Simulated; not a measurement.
# Heat capacity of Sc₃InC from its phonons

Sc₃InC in the cubic space group Pm3̄m; a = 4.502 Å. The phonons behind the curve were computed with PBEsol by density-functional perturbation theory on 4 × 4 × 4 wavevectors (a plane-wave cutoff of 420 eV and 8 × 8 × 8 k-points), at the computed lattice constants.

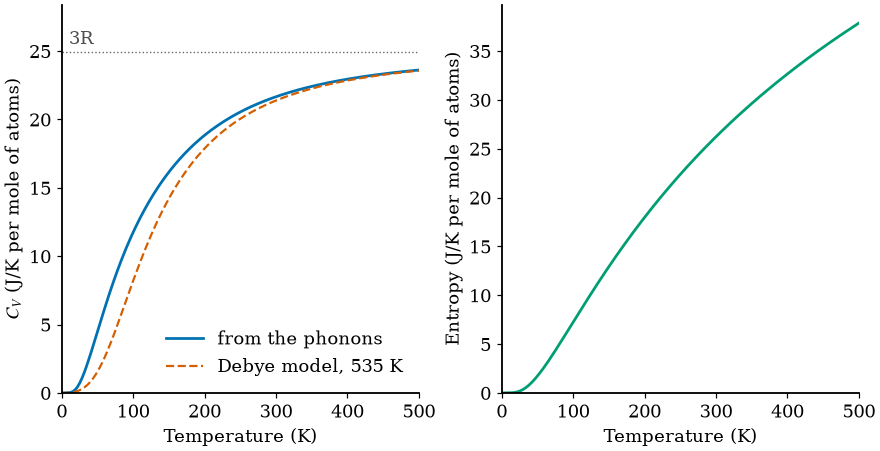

At 300 K the heat capacity is 21.7 J/K per mole of atoms, 87 % of the classical 3R = 24.9. It passes half of the classical value at 107 K. The highest phonon frequency is 562 cm⁻¹, which corresponds to 808 K: far below that temperature the stiffest modes are hardly excited. The dashed line is a Debye model with 535 K, taken from the second moment of the spectrum. It departs most near 78 K, where it is 4.0 J/K lower than the sum over the computed modes. The vibrational entropy at 300 K is 26.2 J/K per mole of atoms. All of this is harmonic, at constant volume.

Whether Sc₃InC takes this structure at room conditions isn't tested here.

Run time: 22 min on 4 threads of Arm Neoverse V1, shared host (DFPT phonons, PBEsol, Sc3InC, 5 atoms, k-mesh 8×8×8, cutoff 420 eV, q-mesh 4×4×4).
